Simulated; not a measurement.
# MoPd: a trial structure relaxed, part 2 of 2

The task: take a trial cell of MoPd to zero force and stress.

DFT PBE, scalar-relativistic, plane waves, PAW. The steps go on from the part before.

## 4. Spin check on a coarse mesh

Input file input.yaml:

```yaml
crystal:
  lattice:
    - [0.0, 2.8350852547, 2.8350852547]
    - [2.8350852547, 0.0, 2.8350852547]
    - [2.8350852547, 2.8350852547, 0.0]
  atoms:
    - { symbol: Mo, position: [0.0, 0.0, 0.0], spin: 1.0 }
    - { symbol: Pd, position: [0.25, 0.25, 0.25], spin: 1.0 }
basis:
  ecutwfc: 420
kpoints:
  mp_grid: { grid: [6, 6, 6] }
hamiltonian:
  xc: pbe
scf:
  occupations: { method: gaussian, width: 0.1 }
  lower_state_search: "off"
output:
  forces: true
  stress: true
  eigenvalues: true
  populations: true
magnetization:
  spin_polarized: true
```

Started as:

```sh
dft run input.yaml --threads 1 --pin off --max-ram 2560MiB --backend cpu --events-out ev --progress --plain --runs-dir out
```

Output, cut to the lines that bear on the results:

```text
[...]
SCF converged after 14 iterations
Magnetization: 0.9719 μB (16.4860 up, 15.5140 down)
Absolute magnetization: 0.9838 μB (∫|ρ↑−ρ↓|, with the PAW one-centre terms)
Spin contamination: 0.0087 ħ² per cell (⟨S²⟩ above its minimum at these occupations)
Per-site moments (μB) at R_I (Å): [(0.6133771689100525, 1.0127930391417614), (0.04306471078785369, 1.0127930391417614)]
Free energy (F): -11925.794697 eV
[...]
E sigma→0 (E₀):  -11925.786330 eV
Entropy (-TS):   -0.016734 eV (-8.367 meV/atom)
Fermi energy:    12.575884 eV
[...]
--- Forces (eV/Å), atoms counted from 1 ---
  atom   1  Mo    -0.00000000    -0.00000000     0.00000000
  atom   2  Pd     0.00000000    -0.00000000     0.00000000
[...]
--- Stress (GPa, compression-positive) ---
        0.419973       0.000000      -0.000000
        0.000000       0.419973       0.000000
       -0.000000       0.000000       0.419973
  P = ⅓ Tr σ = 0.4200 GPa (4.200 kbar)
--- Band table (eV; the first three rows and the last of 32) ---
  k-point 0 ↑: bands = ["-73.0945", "-48.7403", "-38.8109", "-38.8109", "-38.8109", "-22.8574", "-22.8574", "-22.8574", "6.9644", "8.0545", "8.0545", "8.3965", "8.3965", "8.3965", "11.8687", "11.8687", "11.8687", "13.7285", "13.7285", "23.0878", "24.0757"]
[...]
--- Löwdin populations: 2 sites ---
  site symbol       q [e]    m [muB]
     0     Mo     14.5671     0.9183
     1     Pd     16.9558     0.0348
  spilling = 0.014908 (of n_electrons = 32.000000)
```

Wall time 2.3 s (1 thread of Intel Xeon 6975P-C (Granite Rapids), shared host); peak memory 0.37 GiB.

Site by site:

| atom | moment in the atom's sphere (μB) | Löwdin electrons |
| --- | --- | --- |
| Mo1 | 0.61 | 14.57 |
| Pd2 | 0.04 | 16.96 |

The Löwdin counts miss 0.48 of the 32 electrons, which the atomic orbitals do not span, so they are no charges.

The same cell is solved with trial moments on Mo and Pd. The largest site moment that stays is 0.61 μB and the cell's total 0.97 μB. The workflow keeps spin only above 0.25 μB on a site, so spin is kept from here on.

## 5. Full relaxation

The end of the coarse run is made exact in the group found at a tolerance of 0.06 Å and reduced to its primitive cell.

Input file input.yaml:

```yaml
crystal:
  lattice:
    - [0.0, 2.8350852547, 2.8350852547]
    - [2.8350852547, 0.0, 2.8350852547]
    - [2.8350852547, 2.8350852547, 0.0]
  atoms:
    - { symbol: Mo, position: [0.0, 0.0, 0.0], spin: 0.67 }
    - { symbol: Pd, position: [0.25, 0.25, 0.25] }
basis:
  ecutwfc: 420
kpoints:
  mp_grid: { grid: [16, 16, 16] }
hamiltonian:
  xc: pbe
scf:
  occupations: { method: gaussian, width: 0.1 }
output:
  forces: true
  stress: true
  eigenvalues: true
  populations: true
  write_density: true
  write_potential: true
  elf: true
  volumetric_format: npy
magnetization:
  spin_polarized: true
relax:
  adjacent_minimum: "off"
  f_tol: 0.01
  max_steps: 80
  cell: { stress_tol: 0.05 }
```

Started as:

```sh
dft run input.yaml --threads 1 --pin off --max-ram 2560MiB --backend cpu --events-out ev --progress --plain --runs-dir out
```

Output, cut to the lines that bear on the results:

```text
Warning: RAYON_NUM_THREADS=1 ignored (pool sized by the plan → 1); use --threads N
[...]
Pseudopotentials: kind: paw
Pseudopotential: Mo, paw, valence charge 14, recommended cutoff 420 eV (normal), Mo.paw
Pseudopotential: Pd, paw, valence charge 18, recommended cutoff 420 eV (normal), Pd.paw
Functional definition: PBE
[...]
Crystal: 2 atoms, lattice volume = 45.575 Å³
Basis set: ecut = 420 eV, 893 PW (Γ), exchange–correlation on 54×54×54 points (8 copies of the dense FFT grid, shifted against one another)
Bands: 21, of which v1, the nominal top of the filled ones, is band 16 counted from 1 (15 counted from 0)
Symmetry: 24 space group operations
Space group: F-43m (ITA 216), of the structure as read, at distance tolerance 3.6e-5 Å
Magnetic group: BNS 216.74 (UNI 1576), of the structure as read, at distance tolerance 3.6e-5 Å
k-points: 145 of 4096 (time reversal used)
[...]
       -0.001269       0.000000       0.000000
        0.000000      -0.001269       0.000000
       -0.000000       0.000000      -0.001269
  P = ⅓ Tr σ = -0.0013 GPa (-0.013 kbar)
--- Band table (eV; the first three rows and the last of 290) ---
[... band rows left out ...]
[...]
--- Relaxed structure (3 steps of the walk, 3 accepted, 1 SCFs on fresh bases) ---
  F+E_penalty+E_count = -11925.79039082 eV   max|allowed force component| = 8.095e-17 eV/Å   (the final SCF, on the basis selected at the relaxed cell)
  cell:  # Å, volume = 45.7375 Å³
    - [-1.592303760279872e-34, 2.8384481307137155, 2.8384481307137155]
    - [2.8384481307137155, -5.047602920087194e-34, 2.8384481307137155]
    - [2.8384481307137155, 2.8384481307137155, -5.620832273787948e-34]
  atoms:
    - { symbol: Mo, position: [1.7310275027028437e-34, -2.1414499662971814e-34, -2.047689662113992e-34] }
    - { symbol: Pd, position: [0.25, 0.25, 0.25] }
--- Löwdin populations: 2 sites ---
  site symbol       q [e]    m [muB]
     0     Mo     14.5689     0.9065
     1     Pd     16.9582     0.0289
  spilling = 0.014780 (of n_electrons = 32.000000)
```

It took 1.8 min on 1 thread of Intel Xeon 6975P-C (Granite Rapids), shared host; peak memory 0.59 GiB.

Step by step:

```
step  E - E(step 1) (eV/cell)  largest force component (eV/Å)  pressure (GPa)  volume (Å³)
   1                   0.0000                          0.0000            0.41        45.58
   2                  -0.0001                          0.0000           -0.15        45.80
   3                  -0.0002                          0.0000            0.00        45.74
   4                  -0.0002                          0.0000            0.00        45.74
```

Step 1 is the start. Step 4 repeats the geometry before it on a plane-wave basis chosen anew for that cell, so its energy need not be comparable with the rows above.

Lengths and angles in the start's conventional setting:

|  | before | after | change |
| --- | --- | --- | --- |
| a (Å) | 5.670 | 5.677 | +0.1 % |
| b (Å) | 5.670 | 5.677 | +0.1 % |
| c (Å) | 5.670 | 5.677 | +0.1 % |
| volume (Å³/atom) | 22.79 | 22.87 | +0.4 % |
| shortest distance (Å) | 2.455 | 2.458 | +0.1 % |
| space group (0.01 Å) | F-43m | F-43m | same |

Forces and stress were held to the start's 24 operations: a distortion of lower symmetry was not tested.

Per atom:

| atom | moment in the atom's sphere (μB) | Löwdin electrons |
| --- | --- | --- |
| Mo1 | 0.61 | 14.57 |
| Pd2 | 0.04 | 16.96 |

The Löwdin counts miss 0.47 of the 32 electrons, which the atomic orbitals do not span, so they are no charges.

Axes a, b and c in the maps are those of this run's conventional cell (a, b, c = 5.677, 5.677, 5.677 Å).

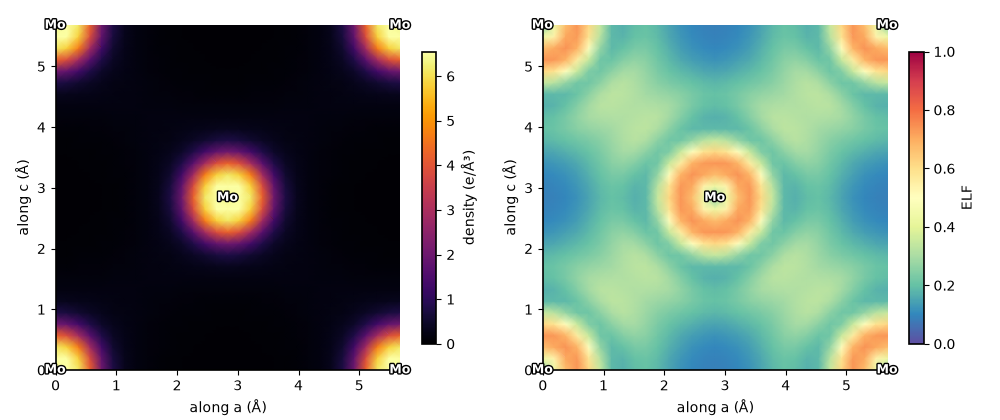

Density (left) and ELF (right) in a lattice plane of the grid's cell (edges 5.68 and 5.68 Å, at 0.000 of the third edge), which holds Mo. Only atoms in the plane are labelled. Both are smooth fields of the valence electrons: close to the nuclei they are not physical.

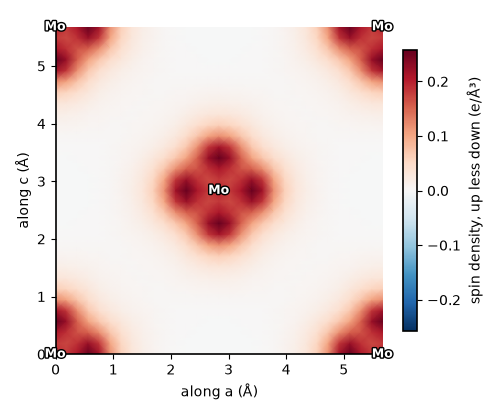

Spin density in a lattice plane of the grid's cell (edges 5.68 and 5.68 Å, at 0.000 of the third edge), which holds Mo.

## 6. Outcome

This closing draws on all 2 parts. Changes of volume or cell count from the first structure of part 1.

| quantity | value |
| --- | --- |
| symmetry at the end (tolerance 0.05 Å) | space group F-43m (No. 216) |
| conventional cell | a = 5.677 Å, b = 5.677 Å, c = 5.677 Å, α = 90.00°, β = 90.00°, γ = 90.00° |
| volume | 22.87 Å³/atom |
| energy over the elements | +1.55 eV/atom |
| gap on the mesh | none (metal) |
| total moment | 0.94 μB/cell |

In words: The space group F-43m (No. 216) is kept, and the volume per atom grows by 62.7 % from the first guess. With a positive formation energy it can't be a ground state. No finished test with a distortion of lower symmetry is shown, so the end may be a saddle point. Other magnetic orders were not searched.
